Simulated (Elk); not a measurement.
## Collinear magnetic orders of CrCuO2 with Elk

Does CrCuO2 prefer parallel or opposed moments, or none?

Program: Elk 11.2.3 (patched build). Level of theory: PBE with U = 3.50 eV on Cr d and U = 6.00 eV on Cu d; all-electron APW+lo, Dirac cores, scalar-relativistic bands. Results are calculated unless marked as measured.

**1. Starting point**

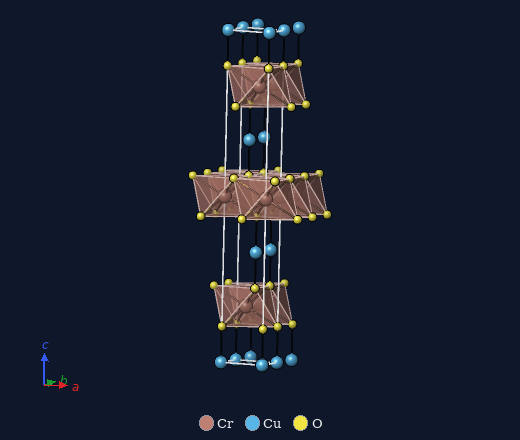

Start, viewed slightly off an axis; chromium pink, copper blue, oxygen yellow. 1×2×1 cells are drawn. This picture shows the conventional cell, with its axes. Some periodic images of atoms are drawn too.

**2. Order 1, typed as ferro ++**

The parallel start comes first: it fits the smallest cell, keeps the most symmetry and shows whether parallel moments form. A Hubbard U of customary size acts on the open shell; it was not fitted to this crystal.

Moments are seeded by fields in the spheres (the last three columns under atoms), set against the wanted direction and reduced each loop.

File elk.in:

```
tasks
  0
  33
  73

xctype
  20

rgkmax
  7.0

nempty
  8

swidth
  0.003675

reducebf
  0.6

epsengy
  1e-05

maxscl
  100

lmaxi
  3

spinpol
  .true.

sppath
  './'

avec
  2.80945582948 1.62204007942 10.77143891037
  -2.80945582948 1.62204007942 10.77143891037
  0.00000000000 -3.24408015884 10.77143891037

atoms
  3
  'Cr.in'
  1
  0.5000000000 0.5000000000 0.5000000000   0.000000 0.000000 -0.300000
  'Cu.in'
  1
  0.0000000000 0.0000000000 0.0000000000   0.000000 0.000000 -0.100000
  'O.in'
  2
  0.1079200000 0.1079200000 0.1079200000   0.000000 0.000000 0.000000
  0.8920800000 0.8920800000 0.8920800000   0.000000 0.000000 0.000000

ngridk
  10 10 10

dft+u
  1 1
  1 2 0.128623 0.000000
  2 2 0.220496 0.000000

plot3d
  0 0 0
  1 0 0
  0 1 0
  0 0 1
  30 30 30
```

Run with:

```sh
OMP_NUM_THREADS=16 elk
```

Numbers of over 12 decimals in the logs are rounded to 6 here.

Log:

```text
Warning(init1): few empty states an atom for a second variation :    8.000000000
 they are its basis, with spin, DFT+U, afieldc (12 by default), in Hartree-Fock and RDMFT; 30 and more for pressures
Warning(linengy): could not find 2 linearisation energies in s.c. loop 7
Warning(linengy): could not find 1 linearisation energies in s.c. loop 10
Warning(gndstate): core states of species 2 leak from the muffin-tin :   0.1839297938E-02
Warning(gndstate): forces or DFT+U at lmaxo under 8 : 6
  [figures from our tests cut]: type lmaxo 8 and lmaxapw 10

--- INFO.OUT ---
┌─────────────────────────┐
│ Elk code version 11.2.3 │
└─────────────────────────┘

All units are atomic (Hartree, Bohr, etc.)

┌─────────────────────────────────────────────────┐
│ Ground-state run starting from atomic densities │
└─────────────────────────────────────────────────┘

Lattice vectors :
   2.809455829       1.622040079       10.77143891
  -2.809455829       1.622040079       10.77143891
   0.000000000      -3.244080159       10.77143891

Reciprocal lattice vectors :
   1.118221052      0.6456052255      0.1944396770
  -1.118221052      0.6456052255      0.1944396770
 -0.4014997383E-17  -1.291210451      0.1944396770

Unit cell volume      :    294.5159113
Brillouin zone volume :   0.8422302630

Muffin-tin inner radius fraction :   0.1000000000E-01

Nuclei treated as point charges

Species : 1 (Cr)
 parameters loaded from : Cr.in
 name : chromium
 nuclear charge    :   -24.00000000
 electronic charge :    24.00000000
 atomic mass :    94783.09202
 muffin-tin radius :    2.298095220
 number of radial points in muffin-tin :    993
 inner part over the whole radius :   0.9985375307E-02
 number on inner part of muffin-tin    :    699
 approximate nuclear radius :   0.6987106690E-04
 number of mesh points to nuclear radius :    329
 atomic positions (lattice), magnetic fields (Cartesian) :
  1 :   0.00000000  0.00000000  0.00000000    0.00000000  0.00000000 -0.30000000

Species : 2 (Cu)
 parameters loaded from : Cu.in
 name : copper
 nuclear charge    :   -29.00000000
 electronic charge :    29.00000000
 atomic mass :    115837.2717
 muffin-tin radius :    1.964206321
 number of radial points in muffin-tin :    993
 inner part over the whole radius :   0.9859102991E-02
 number on inner part of muffin-tin    :    697
 approximate nuclear radius :   0.7406004541E-04
 number of mesh points to nuclear radius :    340
 atomic positions (lattice), magnetic fields (Cartesian) :
  1 :   0.50000000  0.50000000  0.50000000    0.00000000  0.00000000 -0.10000000

Species : 3 (O)
 parameters loaded from : O.in
 name : oxygen
 nuclear charge    :   -8.000000000
 electronic charge :    8.000000000
 atomic mass :    29165.12205
 muffin-tin radius :    1.410604112
 number of radial points in muffin-tin :    593
 inner part over the whole radius :   0.9985038113E-02
 number on inner part of muffin-tin    :    405
 approximate nuclear radius :   0.5115538663E-04
 number of mesh points to nuclear radius :    176
 atomic positions (lattice), magnetic fields (Cartesian) :
  1 :  -0.39208000 -0.39208000 -0.39208000    0.00000000  0.00000000  0.00000000
  2 :   0.39208000  0.39208000  0.39208000    0.00000000  0.00000000  0.00000000

Total number of atoms per unit cell :    4
Total muffin-tin volume :    106.0960432
 ratio of muffin-tin to unit cell volume :   0.3602387482

Spin treatment :
 spin-polarised
 global magnetic field (Cartesian) :    0.000000000       0.000000000       0.000000000
 collinear magnetisation in z-direction

Number of Bravais lattice symmetries :   12
Number of crystal symmetries         :   12
Crystal has inversion symmetry
Real symmetric eigensolver will be used

k-point grid :     10    10    10
k-point offset :    0.000000000       0.000000000       0.000000000
k-point set is reduced with full crystal symmetry group
Total number of k-points :      116

Muffin-tin radius times maximum |G+k| :    7.000000000
 using average radius
Maximum |G+k| for APW functions       :    3.952842719
Maximum (1/2)|G+k|²                   :    7.812482782
Maximum |G| for potential and density :    12.00000000
Constant for pseudocharge density :    7
 order of it for each species :   14  14  14
 order of it for pair densities of each species (exact exchange by exxq0 0: 14) :   14  12   5
Radial integration step length :    1

G-vector grid sizes :     45    45    45
Number of G-vectors :     8615

Maximum angular momentum used for
 APW functions            :    8
 outer part of muffin-tin :    6
 inner part of muffin-tin :    3

Total nuclear charge    :   -69.00000000
Total core charge       :    26.00000000
Total valence charge    :    43.00000000
Total excess charge     :    0.000000000
Total electronic charge :    69.00000000

Effective Wigner radius, rₛ :    1.006291230

Number of empty states         :     32
Total number of valence states :    108
Total number of core states    :     26

Third-order local-orbitals added for an l without core states : T
Total number of local-orbitals :     61

Exchange-correlation functional :     20     0     0
 Perdew-Burke-Ernzerhof, Phys. Rev. Lett. 77, 3865 (1996)
 gradient requirement :    1
 generalised gradient approximation (GGA)

DFT+U calculation
 fully localised limit (FLL)
 see Phys. Rev. B 52, R5467 (1995)
 species : 1 (Cr), l = 2, U =   0.12862300, J =   0.00000000
 species : 2 (Cu), l = 2, U =   0.22049600, J =   0.00000000

Smearing type :    3
 Fermi-Dirac
Smearing width :   0.3675000000E-02
Effective electronic temperature (K) :    1160.473216

Mixing type :    3
 Broyden mixing, J. Phys. A: Math. Gen. 17, L317 (1984)

Kohn-Sham potential initialised from atomic data

┌──────────────────────────────┐
│ Self-consistent loop started │
└──────────────────────────────┘

┌─────────────────┐
│ Loop number : 1 │
└─────────────────┘

Energies :
 Fermi                       :     0.248972
 sum of occupied eigenvalues :     -1638.9245083196
 electron kinetic            :      2878.5754465224
 core electron kinetic       :      2578.4995861816
 Coulomb                     :     -5602.1081533904
 Coulomb potential           :     -4375.9312278820
 nuclear-nuclear             :     -464.02649517050
 electron-nuclear            :     -5913.3325446734
 Hartree                     :      775.25088645350
 Madelung                    :     -3414.1425394494
 xc potential                :     -141.35422096750
 xc effective B-field        :    -0.188439
 external B-field            :      0.000000
 exchange                    :     -129.18984067010
 correlation                 :     -2.990260
 DFT+U                       :     0.772222
 electron entropic           :    -0.49280181131790E-02
[...]
Moments :
 interstitial                :   0.1672845475E-01
 muffin-tins
  species : 1 (Cr)
   atom 1                    :    2.162301852
  species : 2 (Cu)
   atom 1                    :    1.841941285
  species : 3 (O)
   atom 1                    :   0.2434495505E-01
   atom 2                    :   0.2434495505E-01
 total in muffin-tins        :    4.052933048
 total moment                :    4.069661503

┌─────────────────┐
│ Loop number : 2 │
└─────────────────┘

Energies :
 Fermi                       :     0.253898
 sum of occupied eigenvalues :     -1639.7373912101
 electron kinetic            :      2882.4773959556
 core electron kinetic       :      2578.0945061796
 Coulomb                     :     -5607.4577396402
 Coulomb potential           :     -4373.1923605632
 nuclear-nuclear             :     -464.02649517050
 electron-nuclear            :     -5926.7530836472
 Hartree                     :      783.32183917742
 Madelung                    :     -3420.8615593587
 xc potential                :     -148.80112151844
 xc effective B-field        :    -0.238618
 external B-field            :      0.000000
 exchange                    :     -129.67634704142
 correlation                 :     -2.987196
 DFT+U                       :     0.881826
 electron entropic           :    -0.16911152547523E-02
 total energy                :     -2856.7637514885
 (external B-field energy excluded from total)

Density of states at Fermi energy :    36.58713312
 (states/Hartree/unit cell)

Estimated indirect band gap :   0.2267782759E-02
 from k-point 31 to k-point 62
Estimated direct band gap   :   0.6324475258E-02
 at k-point 31

Charges :
 core                        :    26.00000000
 valence                     :    43.00000000
 interstitial                :    6.388415606
 muffin-tins (core leakage)
  species : 1 (Cr)
   atom 1                    :    21.95677356     ( -0.2209545524E-06)
  species : 2 (Cu)
   atom 1                    :    26.19941067     (  0.1897517067E-02)
  species : 3 (O)
   atom 1                    :    7.227700083     (  0.8269708169E-06)
   atom 2                    :    7.227700083     (  0.8269708169E-06)
 total in muffin-tins        :    62.61158439
 total calculated charge     :    68.99275997
 total charge                :    69.00000000
 error                       :   0.7240031053E-02

Moments :
 interstitial                :   0.4133807516E-01
 muffin-tins
  species : 1 (Cr)
   atom 1                    :    2.585892302
  species : 2 (Cu)
   atom 1                    :    1.575495994
  species : 3 (O)
   atom 1                    :   0.4099893421E-01
   atom 2                    :   0.4099893421E-01
 total in muffin-tins        :    4.243386164
 total moment                :    4.284724240

RMS change in Kohn-Sham potential (target) :    4.411289710     (  0.1000000000E-05)
Absolute change in total energy (target)   :    1.818238275     (  0.1000000000E-04)

[... loops 3 to 33 left out ...]

┌──────────────────┐
│ Loop number : 34 │
└──────────────────┘

Energies :
 Fermi                       :     0.263756
 sum of occupied eigenvalues :     -1634.8456688935
 electron kinetic            :      2896.1713778261
 core electron kinetic       :      2577.9415368791
 Coulomb                     :     -5619.8576602046
 Coulomb potential           :     -4357.5951844503
 nuclear-nuclear             :     -464.02649517050
 electron-nuclear            :     -5967.2504220313
 Hartree                     :      811.41925699719
 Madelung                    :     -3441.0600679794
 xc potential                :     -173.23140259587
 xc effective B-field        :    -0.190460
 external B-field            :      0.000000
 exchange                    :     -130.67699325260
 correlation                 :     -3.011955
 DFT+U                       :      1.071083
 electron entropic           :    -0.25163968830122E-06
 total energy                :     -2856.3041480742
 (external B-field energy excluded from total)

Density of states at Fermi energy :   0.1519938527E-02
 (states/Hartree/unit cell)

Estimated indirect band gap :   0.7294640103E-01
 from k-point 94 to k-point 56
Estimated direct band gap   :   0.9913557430E-01
 at k-point 28

Charges :
 core                        :    26.00000000
 valence                     :    43.00000000
 interstitial                :    5.877833002
 muffin-tins (core leakage)
  species : 1 (Cr)
   atom 1                    :    22.62064863     ( -0.2209582259E-06)
  species : 2 (Cu)
   atom 1                    :    27.36344972     (  0.1839297975E-02)
  species : 3 (O)
   atom 1                    :    6.569034323     (  0.8507767395E-06)
   atom 2                    :    6.569034323     (  0.8507767395E-06)
 total in muffin-tins        :    63.12216700
 total calculated charge     :    68.99358548
 total charge                :    69.00000000
 error                       :   0.6414524940E-02

Moments :
 interstitial                :   0.1573913764
 muffin-tins
  species : 1 (Cr)
   atom 1                    :    2.867541199
  species : 2 (Cu)
   atom 1                    :   0.9277694979E-02
  species : 3 (O)
   atom 1                    :  -0.1720394925E-01
   atom 2                    :  -0.1720394925E-01
 total in muffin-tins        :    2.842410996
 total moment                :    2.999802372

RMS change in Kohn-Sham potential (target) :   0.6879767272E-06 (  0.1000000000E-05)
Absolute change in total energy (target)   :   0.8925958355E-06 (  0.1000000000E-04)

Convergence targets achieved

┌──────────────────┐
│ Loop number : 35 │
└──────────────────┘

Energies :
 Fermi                       :     0.263757
 sum of occupied eigenvalues :     -1634.8456652169
 electron kinetic            :      2896.1713766875
 core electron kinetic       :      2577.9415455206
 Coulomb                     :     -5619.8576484936
 Coulomb potential           :     -4357.5951992886
 nuclear-nuclear             :     -464.02649517050
 electron-nuclear            :     -5967.2503836995
 Hartree                     :      811.41923037638
 Madelung                    :     -3441.0600488493
 xc potential                :     -173.23138257428
 xc effective B-field        :    -0.190460
 external B-field            :      0.000000
 exchange                    :     -130.67699179796
 correlation                 :     -3.011955
 DFT+U                       :      1.071083
 electron entropic           :    -0.25168354759785E-06
 total energy                :     -2856.3041362329
 (external B-field energy excluded from total)

Density of states at Fermi energy :   0.1520245068E-02
 (states/Hartree/unit cell)

Estimated indirect band gap :   0.7294444989E-01
 from k-point 94 to k-point 56
Estimated direct band gap   :   0.9913337674E-01
 at k-point 28

Charges :
 core                        :    26.00000000
 valence                     :    43.00000000
 interstitial                :    5.877834016
 muffin-tins (core leakage)
  species : 1 (Cr)
   atom 1                    :    22.62064872     ( -0.2209589187E-06)
  species : 2 (Cu)
   atom 1                    :    27.36344857     (  0.1839297938E-02)
  species : 3 (O)
   atom 1                    :    6.569034345     (  0.8507768043E-06)
   atom 2                    :    6.569034345     (  0.8507768043E-06)
 total in muffin-tins        :    63.12216598
 total calculated charge     :    68.99358548
 total charge                :    69.00000000
 error                       :   0.6414524934E-02

Moments :
 interstitial                :   0.1574045981
 muffin-tins
  species : 1 (Cr)
   atom 1                    :    2.867541672
  species : 2 (Cu)
   atom 1                    :   0.9263567405E-02
  species : 3 (O)
   atom 1                    :  -0.1720373350E-01
   atom 2                    :  -0.1720373350E-01
 total in muffin-tins        :    2.842397773
 total moment                :    2.999802371

┌──────────────────────────────┐
│ Self-consistent loop stopped │
└──────────────────────────────┘

Warning : core states of species 2 leak from the muffin-tin :   0.1839297938E-02

Warning : forces or DFT+U at lmaxo under 8 : 6

Wrote STATE.OUT
```

The job ended after 5 min (16 threads of Arm Neoverse V2, shared host; peak memory 1.4 GiB; 49 min of CPU time).

Spin moment in the muffin-tin sphere by atom:

| atom | spin moment in the muffin-tin sphere (μB) |
| --- | --- |
| Cr1 | 2.87 |
| Cu2 | 0.01 |
| O3 | -0.02 |
| O4 | -0.02 |

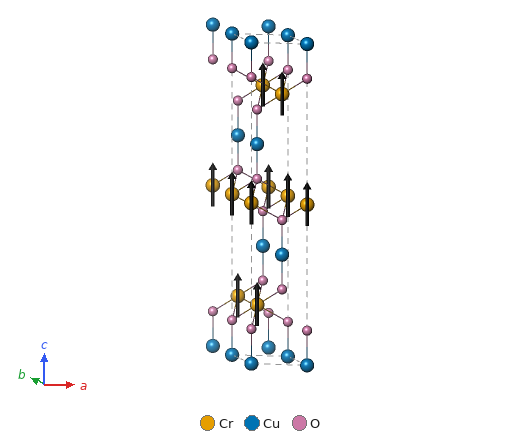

Spin moment in the muffin-tin sphere as arrows, the longest 2.87 μB. Up and down stand for the sign. Arrows give size and sign along the axis of quantisation, drawn up and down the page. 1×2×1 conventional cells are drawn. Some periodic images of atoms are drawn too.

Read from the output:

```yaml
density_of_states_at_the_fermi_level: 5.59e-5 states/eV/cell
moment_between_the_spheres: 0.1574 μB
magnetization: 3.000 μB
final_state: ferromagnetic
```

The moments seeded on 1 Cu atom fell under 0.15 μB.

After 35 cycles the largest moment stands at 2.87 μB.

(Part 1 of 2 ends here.)

[Logs and program files are shortened in this print: banners, set-up blocks, solver, clock and traceback lines can be left out without a mark of their own.]

[Logs are printed without paths, hosts, clocks, repeated set-up lines and the standing remarks that a program may print on its own settings, such as how far it seeks lower states.]

[Hosts, paths, dates, database ids (printed as entryN), source tags and the programs' standing remarks are cut or masked in the printed files.]

[Where a cell is said to come from a database of computed structures, the database is the Materials Project.]
